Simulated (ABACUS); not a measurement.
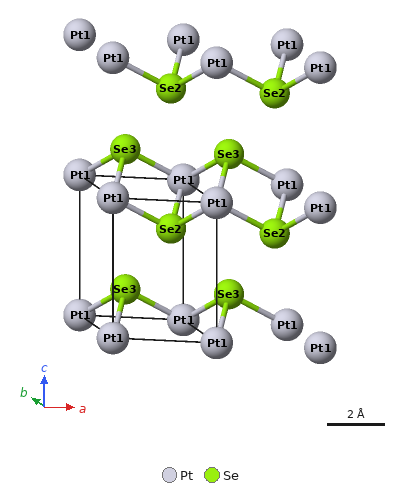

Figure 1. The structure (ball-and-stick view of the cell of the calculation, repeated 2 × 1 × 2, seen slightly off an axis; atoms are numbered from 1 in the order of the input). Near neighbours in the crystal (not all of them lie inside the picture): Pt has 6 Se at 2.49 Å; Se has 3 Pt at 2.49 Å.

# Band-structure run, with input and output: PtSe2 (part 1 of 2)

The run: band-structure run of PtSe2 (P-3m1, 3 atoms in the cell). Method and program: Kohn-Sham DFT of a periodic cell, PBE, PseudoDojo NC SR 0.4.1 PBE standard, no spin polarisation (ABACUS 3.10.1).

The structure derives from an entry of the Crystallography Open Database. It belongs to a series of runs on one base structure; here: bands on the converged density.

## Input
```
INPUT_PARAMETERS
suffix              PtSe2
calculation         nscf
basis_type          lcao
pseudo_dir          ./
orbital_dir         ./
symmetry            -1
dft_functional      pbe
ecutwfc             100.0
pseudo_rcut         10
nspin               1
nbands              28
ks_solver           genelpa
smearing_method     fd
smearing_sigma      0.00367493
scf_thr             1e-07
scf_nmax            100
mixing_type         broyden
mixing_beta         0.7
init_chg            file
out_band            1
```

## File STRU
```
ATOMIC_SPECIES
Pt 195.0840 Pt.upf
Se 78.9710 Se.upf

NUMERICAL_ORBITAL
Pt_confined-atom_7au_2s1p1d.orb
Se_confined-atom_7au_1s1p1d.orb

LATTICE_CONSTANT
1.8897261246

LATTICE_VECTORS
3.7240000000 0.0000000000 0.0000000000
-1.8620000000 3.2250786037 0.0000000000
0.0000000000 0.0000000000 5.0620000000

ATOMIC_POSITIONS
Direct

Pt
0.0
1
0.0000000000 0.0000000000 0.0000000000 1 1 1

Se
0.0
2
0.6666666667 0.3333333333 0.7500000000 1 1 1
0.3333333333 0.6666666667 0.2500000000 1 1 1
```

## File KPT
```
K_POINTS
12
Line
0.00000000 0.00000000 0.00000000 10 // G
0.50000000 0.00000000 0.00000000 10 // M
0.33333333 0.33333333 0.00000000 10 // K
0.00000000 0.00000000 0.00000000 10 // G
0.00000000 0.00000000 0.50000000 10 // A
0.50000000 0.00000000 0.50000000 10 // L
0.33333333 0.33333333 0.50000000 10 // H
0.00000000 0.00000000 0.50000000 1 // A
0.50000000 0.00000000 0.50000000 10 // L
0.50000000 0.00000000 0.00000000 1 // M
0.33333333 0.33333333 0.00000000 10 // K
0.33333333 0.33333333 0.50000000 1 // H
```

Run on 4 threads of Intel Xeon @ 2.50GHz (Skylake/Cascade Lake), 16 GiB of memory available, shared host.

Command:
```bash
OMP_NUM_THREADS=1 mpirun -np 4 abacus > log
```

## Output
```
ABACUS v3.10.1

               Atomic-orbital Based Ab-initio Computation at UStc

 ------------------------------------------------------------------------------------

 READING GENERAL INFORMATION
                           global_out_dir = OUT.PtSe2/
                           global_in_card = INPUT
                               pseudo_dir = ./
                              orbital_dir = ./
                                    DSIZE = 4
                                    GSIZE = 1

 READING UNITCELL INFORMATION
                                    ntype = 2
                  lattice constant (Bohr) = 1.88973
              lattice constant (Angstrom) = 1

 READING ATOM TYPE 1
                               atom label = Pt
                      L=0, number of zeta = 2
                      L=1, number of zeta = 1
                      L=2, number of zeta = 1
             number of atom for this type = 1

 READING ATOM TYPE 2
                               atom label = Se
                      L=0, number of zeta = 1
                      L=1, number of zeta = 1
                      L=2, number of zeta = 1
             number of atom for this type = 2

                        TOTAL ATOM NUMBER = 3
DIRECT COORDINATES
    atom                   x                   y                   z     mag                  vx                  vy                  vz
taud_Pt1            0.0000000000        0.0000000000        0.0000000000  0.0000        0.0000000000        0.0000000000        0.0000000000
taud_Se1            0.6666666667        0.3333333333        0.7500000000  0.0000        0.0000000000        0.0000000000        0.0000000000
taud_Se2            0.3333333333        0.6666666667        0.2500000000  0.0000        0.0000000000        0.0000000000        0.0000000000

                          Volume (Bohr^3) = 410.269
                             Volume (A^3) = 60.7955

 Lattice vectors: (Cartesian coordinate: in unit of a_0)
               +3.724                  +0                  +0
               -1.862            +3.22508                  +0
                   +0                  +0              +5.062
 Reciprocal vectors: (Cartesian coordinate: in unit of 2 pi/a_0)
            +0.268528           +0.155035                  -0
                   -0            +0.31007                  -0
                   +0                  -0            +0.19755
 The esolver type has been set to : ksdft_lcao

                PAO radial cut off (Bohr) = 10

 Read in pseudopotential file is Pt.upf
                     pseudopotential type = NC
          exchange-correlation functional = PBE
                 nonlocal core correction = 1
                        valence electrons = 18
                                     lmax = 3
                           number of zeta = 4
                     number of projectors = 8
                           L of projector = 0
                           L of projector = 0
                           L of projector = 1
                           L of projector = 1
                           L of projector = 2
                           L of projector = 2
                           L of projector = 3
                           L of projector = 3
                PAO radial cut off (Bohr) = 10

 Read in pseudopotential file is Se.upf
                     pseudopotential type = NC
          exchange-correlation functional = PBE
                 nonlocal core correction = 1
                        valence electrons = 16
                                     lmax = 2
                           number of zeta = 3
                     number of projectors = 6
                           L of projector = 0
                           L of projector = 0
                           L of projector = 1
                           L of projector = 1
                           L of projector = 2
                           L of projector = 2
     initial pseudo atomic orbital number = 28

 SETUP THE ELECTRONS NUMBER
            electron number of element Pt = 18
      total electron number of element Pt = 18
            electron number of element Se = 16
      total electron number of element Se = 32
            AUTOSET number of electrons:  = 50
                           occupied bands = 25
                                   NLOCAL = 28
                                   NBANDS = 28
                                   NBANDS = 28
                                   NLOCAL = 28

%%%%%%%%%%%%%%%%%%%%%%%%%%%%%%%%%%%%%%%%%%%%%%%%%%%%%%%%%%%%%%%%%%%%%%%%%%%%%%%%%%%%%%%%%%%%%%%%%%%%%%%%%%
 Warning: the number of valence electrons in pseudopotential > 10 for Pt: [Xe] 4f14 5d9 6s1
 Warning: the number of valence electrons in pseudopotential > 6 for Se: [Ar] 3d10 4s2 4p4
 Pseudopotentials with additional electrons can yield (more) accurate outcomes, but may be less efficient.
 If you're confident that your chosen pseudopotential is appropriate, you can safely ignore this warning.
%%%%%%%%%%%%%%%%%%%%%%%%%%%%%%%%%%%%%%%%%%%%%%%%%%%%%%%%%%%%%%%%%%%%%%%%%%%%%%%%%%%%%%%%%%%%%%%%%%%%%%%%%%

 SETUP THE PLANE WAVE BASIS
 energy cutoff for charge/potential (unit:Ry) = 400
            fft grid for charge/potential = [ 45, 45, 64 ]
                        fft grid division = [ 5, 5, 4 ]
        big fft grid for charge/potential = [ 9, 9, 16 ]
                                     nbxx = 324
                                     nrxx = 32400

 SETUP PLANE WAVES FOR CHARGE/POTENTIAL
                    number of plane waves = 55489
                         number of sticks = 1369

 PARALLEL PW FOR CHARGE/POTENTIAL
     PROC   COLUMNS(POT)             PW
        1            342          13872
        2            343          13875
        3            342          13870
        4            342          13872
 --------------- sum -------------------
        4           1369          55489
                            number of |g| = 2412
                                  max |g| = 36.1797
                                  min |g| = 0.0961434

----------- Double Check Mixing Parameters Begin ------------
mixing_type: broyden
mixing_beta: 0.7
mixing_gg0: 1
mixing_gg0_min: 0.1
mixing_ndim: 8
----------- Double Check Mixing Parameters End ------------

 SETUP K-POINTS
                                    nspin = 1
                                   nkstot = 93
K-POINTS DIRECT COORDINATES
 KPOINTS    DIRECT_X    DIRECT_Y    DIRECT_Z  WEIGHT
       1  0.00000000  0.00000000  0.00000000  1.0000
       2  0.05000000  0.00000000  0.00000000  1.0000
       3  0.10000000  0.00000000  0.00000000  1.0000
       4  0.15000000  0.00000000  0.00000000  1.0000
       5  0.20000000  0.00000000  0.00000000  1.0000
       6  0.25000000  0.00000000  0.00000000  1.0000
       7  0.30000000  0.00000000  0.00000000  1.0000
       8  0.35000000  0.00000000  0.00000000  1.0000
       9  0.40000000  0.00000000  0.00000000  1.0000
      10  0.45000000  0.00000000  0.00000000  1.0000
      11  0.50000000  0.00000000  0.00000000  1.0000
      12  0.48333333  0.03333333  0.00000000  1.0000
      13  0.46666667  0.06666667  0.00000000  1.0000
      14  0.45000000  0.10000000  0.00000000  1.0000
      15  0.43333333  0.13333333  0.00000000  1.0000
      16  0.41666666  0.16666666  0.00000000  1.0000
      17  0.40000000  0.20000000  0.00000000  1.0000
      18  0.38333333  0.23333333  0.00000000  1.0000
      19  0.36666666  0.26666666  0.00000000  1.0000
      20  0.35000000  0.30000000  0.00000000  1.0000
      21  0.33333333  0.33333333  0.00000000  1.0000
      22  0.30000000  0.30000000  0.00000000  1.0000
      23  0.26666666  0.26666666  0.00000000  1.0000
      24  0.23333333  0.23333333  0.00000000  1.0000
      25  0.20000000  0.20000000  0.00000000  1.0000
      26  0.16666666  0.16666666  0.00000000  1.0000
      27  0.13333333  0.13333333  0.00000000  1.0000
      28  0.10000000  0.10000000  0.00000000  1.0000
      29  0.06666667  0.06666667  0.00000000  1.0000
      30  0.03333333  0.03333333  0.00000000  1.0000
[... 63 further k points ...]

           k-point number in this process = 93
       minimum distributed K point number = 93

[... K-POINTS CARTESIAN COORDINATES: 93 rows ...]

[... K-POINTS DIRECT COORDINATES: 93 rows ...]

 SETUP PLANE WAVES FOR WAVE FUNCTIONS
     energy cutoff for wavefunc (unit:Ry) = 100
              fft grid for wave functions = [ 45, 45, 64 ]
                    number of plane waves = 8391
                         number of sticks = 379

 PARALLEL PW FOR WAVE FUNCTIONS
     PROC   COLUMNS(POT)             PW
        1             94           2094
        2             95           2099
        3             95           2099
        4             95           2099
 --------------- sum -------------------
        4            379           8391

 SET NONLOCAL PSEUDOPOTENTIAL PROJECTORS
 SET NONLOCAL PSEUDOPOTENTIAL PROJECTORS
 max number of nonlocal projetors among all species is 8

 -------------------------------------------
 NONSELF-CONSISTENT
 -------------------------------------------

 SETUP SEARCHING RADIUS FOR PROGRAM TO SEARCH ADJACENT ATOMS
                  longest orb rcut (Bohr) = 7
   longest nonlocal projector rcut (Bohr) = 1.94
                     search radius (Bohr) = 17.9
              searching radius is (Bohr)) = 17.9
         searching radius unit is (Bohr)) = 1.89
                         PeriodicBoundary = 1
                        Radius(unit:lat0) = 9.46
                                   glayer = [ 4, 4, 3 ]
                             glayer_minus = [ 3, 3, 2 ]

Find the coordinate range of the input atom(unit:lat0).
                                  min_tau = [ -16.8, -9.68, -10.1 ]
                                  max_tau = [ 18.6, 11.8, 13.9 ]
                                BoxNumber = [ 7, 7, 5 ]
```
